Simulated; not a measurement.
**Geometry relaxation of Al$_{8}$Ni$_{6}$F (part 1 of 3)**

System: Al$_{8}$Ni$_{6}$F (slab, 15 atoms in the cell).
Method: DFT PBEsol, scalar-relativistic, plane waves, PAW, no spin polarisation.

The structure derives from a Materials Project entry. The input holds or restrains some coordinates. Forces given for the steps count only the free coordinates. It belongs to a series of runs on one base structure; here: F put at a top Al site.

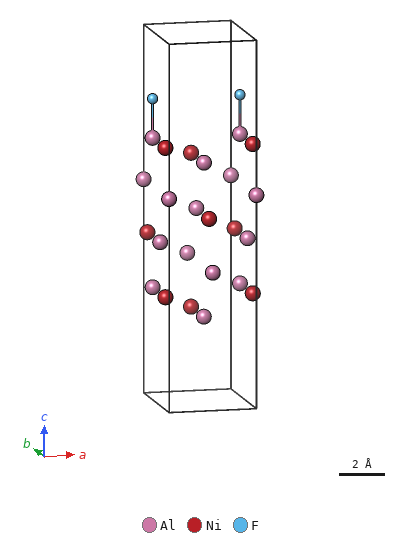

**Figure 1.** The starting structure (ball-and-stick view of the cell of the calculation, with the vacuum cut short, seen slightly off an axis). An atom can appear more than once, as a periodic image.

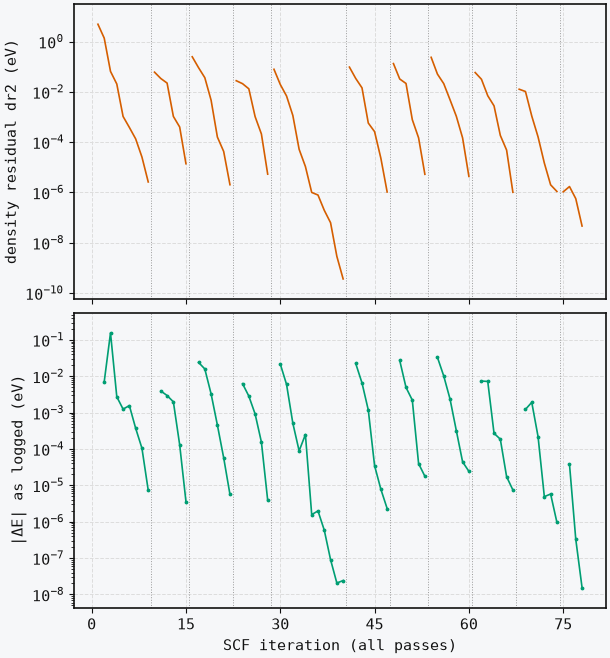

**Figure 2.** Convergence of the self-consistent field: density residual dr2 and size of the energy change against the SCF iteration. The dotted lines part the SCF passes of the relaxation: geometry steps, rejected trials and re-solves on a re-selected basis. The 11 passes take 4 to 12 iterations each, 78 in all.

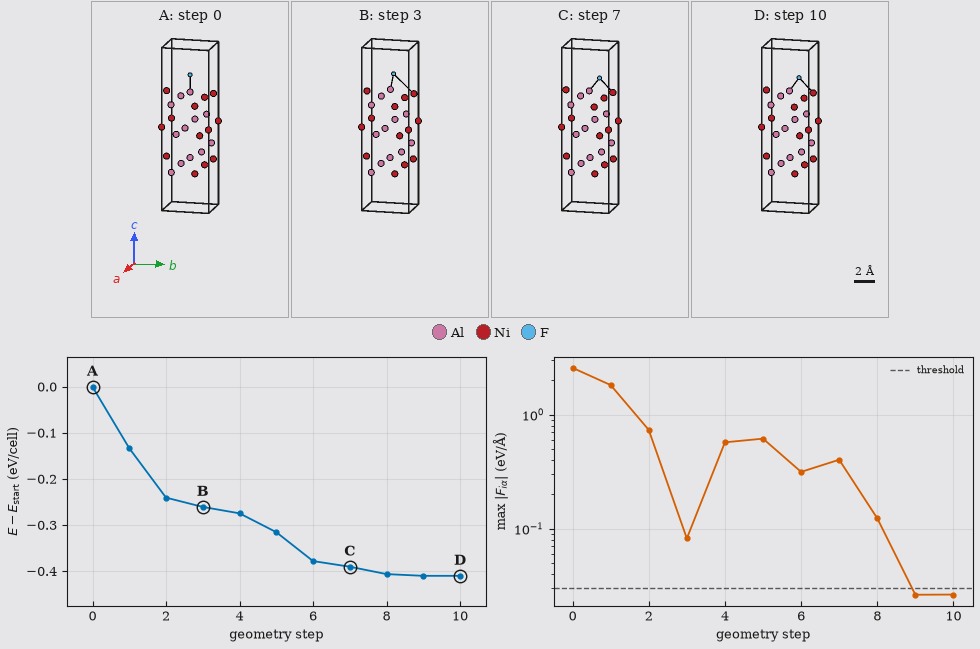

**Figure 3.** Frames of the restrained relaxation (ball-and-stick view of the cell of the calculation, with the vacuum cut short (origin shifted), seen slightly off an axis) above the curves, on which the letters mark them (the first geometry is step 0 here and step 1 in the log).

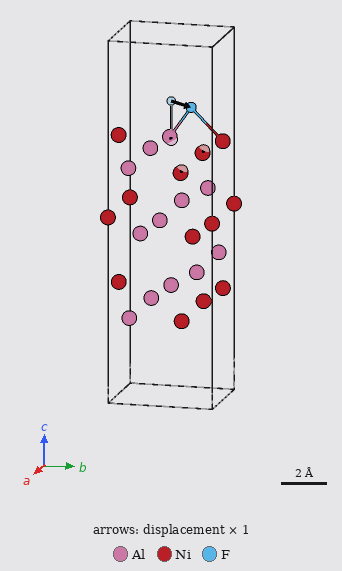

**Figure 4.** Start (faint) and end (solid) with the displacements as black arrows, at true length (ball-and-stick view of the cell of the calculation, with the vacuum cut short (origin shifted), seen slightly off an axis). The energy falls by 0.410 eV per cell of the calculation in 10 geometry steps. The largest force component goes from 2.6 to 0.026 eV/Å. The atom that moves furthest is F15 (0.96 Å). By element the largest moves are F 0.96 Å, Al 0.13 Å, Ni 0.11 Å. The lattice vectors keep their values. Among the contacts that change: Ni14–F15 3.008 → 2.092 Å, Al13–F15 1.780 → 1.738 Å. New bonds form: Ni14–F15 (3.01 → 2.09 Å). (Atoms are counted from 1 in the order of the input.)

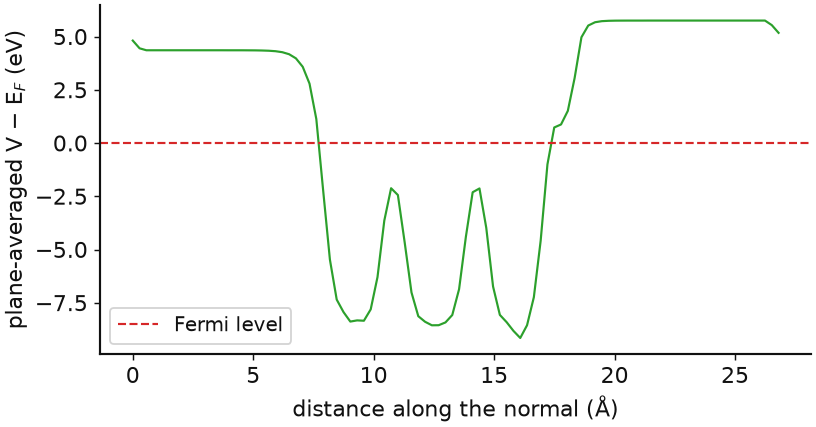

**Figure 5.** Plane average of the electrostatic potential energy of an electron across the cell, from the Fermi level. The vacuum level lies 5.76 eV above the Fermi level on the upper side and 4.36 eV on the lower.

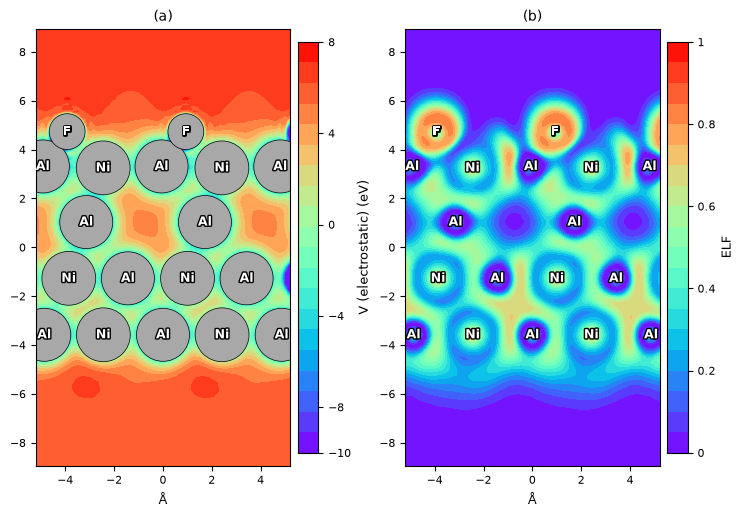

**Figure 6.** (a) electrostatic potential (local pseudopotential plus Hartree) felt by an electron; (b) ELF on the (100) plane of the calculation cell, a cut from vacuum to vacuum. Grey discs, where drawn, cover atomic cores. Atoms in the plane: Al, Ni and F. Al–F (1.74 Å): the ELF is about 0.70 at the midpoint. Ni–F (2.09 Å): the ELF peaks at about 0.80 in the valence shell of F, 0.6 Å from its nucleus, and drops to about 0.10 between the two atoms; a polar contact without a shared pair, in a metal. The strong features right at Ni lie inside the PAW spheres (semicore, d or f shells) and say nothing about bonding. In a PAW calculation such maps are meaningful between the atoms, not at the nuclei.

The input and output of the run follow.

Input:
```yaml
crystal:
  lattice:
    - [4.003139638, 0.0, 0.0]
    - [0.0, 4.8594646026, 0.0]
    - [0.0, 0.0, 27.0892481167]
  atoms:
    - { symbol: Al, position: [0.5, 0.3522170943, 0.3137776273] }
    - { symbol: Ni, position: [0.5, 0.8544290937, 0.3137776273] }
    - { symbol: Al, position: [0.0, 0.6477829057, 0.3564368724] }
    - { symbol: Ni, position: [0.0, 0.1455709063, 0.3564368724] }
    - { symbol: Al, position: [0.5, 0.0, 0.3990961174] }
    - { symbol: Al, position: [0.0, 0.3522170943, 0.4417553625] }
    - { symbol: Ni, position: [0.0, 0.8544290937, 0.4417553625] }
    - { symbol: Al, position: [0.5, 0.6460711206, 0.4858757108] }
    - { symbol: Ni, position: [0.5, 0.146648808, 0.4843233938] }
    - { symbol: Al, position: [0.0, 0.0025825248, 0.5256058973] }
    - { symbol: Al, position: [0.5, 0.3460892599, 0.5718512719] }
    - { symbol: Ni, position: [0.5, 0.8538046537, 0.5715659286] }
    - { symbol: Al, position: [0.0, 0.6496456553, 0.6066175422] }
    - { symbol: Ni, position: [0.0, 0.1480165473, 0.6064626369] }
    - { symbol: F, position: [0.0, 0.6496456553, 0.6723262689] }
basis:
  ecutwfc: 420
kpoints:
  mp_grid: { grid: [7, 6, 1] }
hamiltonian:
  xc: pbesol
scf:
  occupations: { method: gaussian, width: 0.1 }
output:
  forces: true
  eigenvalues: true
  write_density: true
  write_potential: true
  elf: true
  volumetric_format: npy
relax:
  adjacent_minimum: "off"
  f_tol: 0.03
  max_steps: 70
  constraints: [{ sites: [0, 1, 2, 3, 4, 5, 6] }]
efield:
  axis: 3
  dipole_correction: true
  ramp_width: 0.04
```

Launched with:
```bash
dft run input.yaml --threads 2 --pin off --max-ram 5120MiB --backend cpu --events-out ev --progress --plain --runs-dir out
```

Log:
```
Engine: dft, x86_64-unknown-linux-gnu
Pseudopotentials: kind: paw
Pseudopotential: Al, paw, valence charge 3, recommended cutoff 420 eV (normal), Al.paw
Pseudopotential: Ni, paw, valence charge 18, recommended cutoff 420 eV (normal), Ni.paw
Pseudopotential: F, paw, valence charge 7, recommended cutoff 420 eV (normal), F.paw
Functional definition: PBEsol
  exchange = pbesol_x
  correlation = pbesol_c
Crystal: 15 atoms, lattice volume = 526.970 Å³
Basis set: ecut = 420 eV, 10323 PW (Γ), exchange–correlation on 54×72×384 points (8 copies of the dense FFT grid, shifted against one another)
Bands: 85, of which v1, the nominal top of the filled ones, is band 70 counted from 1 (69 counted from 0)
Symmetry: 2 space group operations
Space group: Pm (ITA 6), of the structure as read, at distance tolerance 8.1e-5 Å
k-points: 16 of 42 (time reversal used)
Non-local potential: Al, projectors of the file, l = 0: 2, l = 1: 2, l = 2: 1
Non-local potential: Ni, projectors of the file, l = 0: 3, l = 1: 2, l = 2: 3, l = 3: 1
Non-local potential: F, projectors of the file, l = 0: 2, l = 1: 2, l = 2: 1
PAW form: soft (Blöchl's): semilocal exchange-correlation on the pseudo side does not see the compensation charge
PAW frozen core: Al, regenerated for the run's functional, and the local potential with it (the file was generated under x = pbe(κ = 0.804, μ = 0.2195149727645171), c = pbe(β = 0.06672455060314922))
PAW frozen core: Ni, regenerated for the run's functional, and the local potential with it (the file was generated under x = pbe(κ = 0.804, μ = 0.2195149727645171), c = pbe(β = 0.06672455060314922))
PAW frozen core: F, regenerated for the run's functional, and the local potential with it (the file was generated under x = pbe(κ = 0.804, μ = 0.2195149727645171), c = pbe(β = 0.06672455060314922))
PAW one-centre angular grid: Al, 110 points (default); XC on 64 Gauss nodes
PAW one-centre angular grid: Ni, 590 points (default); XC on 64 Gauss nodes
PAW one-centre angular grid: F, 110 points (default); XC on 64 Gauss nodes
Initial density: superposition of atomic densities (neutral atoms: chi_scale 0, normalization atom), corrected by the library's trained network
Initial wavefunctions: pseudopotential atomic-orbital guess
Functional: x = pbesol(κ = 0.804, μ = 0.12345679012345678), c = pbesol(β = 0.046)
SCF iter   1: F=—  HF=-39831.025081 eV  |F-HF|=—  |Δ(HF+E_count)|=         —  Δρ=1.73e-2  dr2=4.89e0  ethr=1.77e-3  p=-0.310 e·Å  D=-1.06e-1 V/Å  ΔV_dip=2.88 eV  dr2_dipole=1.57e0  V_vac-E_F(+/−)=7.23/4.35 eV  ⟨swp⟩=10.7  Hψ=7201  notcnv=0  defer=21
efield: sawtooth ramp at fractional position 0.9731 (placed from the atoms, in the widest stretch of the axis that holds none; the zero of the levels goes with the place), width 0.0400; the density the first Hamiltonian is built on has a dipole p = -0.310 e·Å; the dipole correction subtracts the counter field D = -1.06e-1 V/Å, which shifts the + side's vacuum level by +2.88 eV against the − side's; the planar-averaged density in the ramp window peaks in size at 6.8e-6 e/Å³
preconditioner: auto → LDOS  [metal: Δε(μ)=0.063 eV  Ē_g=6.333 eV  σ=0.100 eV  W_gap=0.34  n_scr=102 (ndim 8)  ℏωp=15.4 eV  f_vac=0.571  D(μ)=5.26/eV (n_scr^D=16)  β→1.0]
SCF iter   2: F=—  HF=-39831.032137 eV  |F-HF|=—  |Δ(HF+E_count)|=   7.06e-3  Δρ=2.01e-2  dr2=1.37e0  ethr=1.77e-3  p=-0.309 e·Å  D=-1.06e-1 V/Å  ΔV_dip=2.87 eV  dr2_dipole=4.43e-2  V_vac-E_F(+/−)=7.33/4.46 eV  ⟨swp⟩=2.2  Hψ=2257  notcnv=0  defer=140
SCF iter   3: F=—  HF=-39830.876023 eV  |F-HF|=—  |Δ(HF+E_count)|=   1.56e-1  Δρ=4.44e-3  dr2=6.51e-2  ethr=9.84e-4  p=-0.310 e·Å  D=-1.07e-1 V/Å  ΔV_dip=2.89 eV  dr2_dipole=6.39e-3  V_vac-E_F(+/−)=7.28/4.39 eV  ⟨swp⟩=2.1  Hψ=1821  notcnv=0  defer=140
SCF iter   4: F=—  HF=-39830.878748 eV  |F-HF|=—  |Δ(HF+E_count)|=   2.73e-3  Δρ=2.12e-3  dr2=2.05e-2  ethr=4.68e-5  p=-0.312 e·Å  D=-1.07e-1 V/Å  ΔV_dip=2.91 eV  dr2_dipole=9.36e-4  V_vac-E_F(+/−)=7.28/4.37 eV  ⟨swp⟩=2.2  Hψ=2406  notcnv=0  defer=141
SCF iter   5: F=—  HF=-39830.880000 eV  |F-HF|=—  |Δ(HF+E_count)|=   1.25e-3  Δρ=5.59e-4  dr2=1.05e-3  ethr=1.48e-5  p=-0.315 e·Å  D=-1.08e-1 V/Å  ΔV_dip=2.93 eV  dr2_dipole=1.04e-5  V_vac-E_F(+/−)=7.29/4.36 eV  ⟨swp⟩=2.1  Hψ=1631  notcnv=0  defer=141
SCF iter   6: F=—  HF=-39830.881564 eV  |F-HF|=—  |Δ(HF+E_count)|=   1.56e-3  Δρ=3.32e-4  dr2=3.84e-4  ethr=7.55e-7  p=-0.316 e·Å  D=-1.08e-1 V/Å  ΔV_dip=2.94 eV  dr2_dipole=3.09e-7  V_vac-E_F(+/−)=7.30/4.36 eV  ⟨swp⟩=2.2  Hψ=2360  notcnv=0  defer=141
SCF iter   7: F=—  HF=-39830.881937 eV  |F-HF|=—  |Δ(HF+E_count)|=   3.72e-4  Δρ=1.76e-4  dr2=1.35e-4  ethr=2.77e-7  p=-0.316 e·Å  D=-1.09e-1 V/Å  ΔV_dip=2.94 eV  dr2_dipole=4.00e-6  V_vac-E_F(+/−)=7.30/4.36 eV  ⟨swp⟩=2.4  Hψ=2086  notcnv=0  defer=141
SCF iter   8: F=—  HF=-39830.882042 eV  |F-HF|=—  |Δ(HF+E_count)|=   1.05e-4  Δρ=7.14e-5  dr2=2.55e-5  ethr=9.73e-8  p=-0.317 e·Å  D=-1.09e-1 V/Å  ΔV_dip=2.94 eV  dr2_dipole=6.17e-7  V_vac-E_F(+/−)=7.30/4.36 eV  ⟨swp⟩=2.0  Hψ=1691  notcnv=0  defer=141
SCF iter   9: F=-39830.882052 eV  HF=-39830.882049 eV  |F-HF|=3.00e-6  |Δ(HF+E_count)|=   7.31e-6  Δρ=2.54e-5  dr2=2.60e-6  ethr=1.62e-8  p=-0.317 e·Å  D=-1.09e-1 V/Å  ΔV_dip=2.95 eV  dr2_dipole=4.00e-8  V_vac-E_F(+/−)=7.31/4.36 eV  ⟨swp⟩=26.1  Hψ=16009  notcnv=0
SCF 1 converged in 9 iterations: F = -39830.882052 eV  dr2 = 2.60e-6
  greatest PAW one-centre occupation: 1.001 electrons in one spin orbital (limit 2), on the Ni atom at site 13 (counted from 0), in its partial waves of l = 1
relax step   1: F+E_penalty+E_count = -39830.88205198 eV  Δ(F+E_penalty+E_count) = +0.000e0 eV  max|allowed force component| = 2.580e0 eV/Å  Δτ_max = 0.0000 Å  (9 SCF iters, dr2 threshold 2.25e-5 eV, accepted)
Initial density: handed on by an earlier stage of this run
Initial wavefunctions: those handed on with the density
iter 1 solved again at ethr=5.11e-5 eV; its pass at ethr=3.10e-3 eV (dr2=7.10e-2 eV) is discarded
```

Cost: the PBEsol relaxation behind this (15 atoms in its input) took 17 min (wall time) on 2 threads of Intel Xeon at 2.5 GHz (Skylake/Cascade Lake), with a peak memory of 1.2 GiB. The host was shared, so the time is rough. The program was a development build.
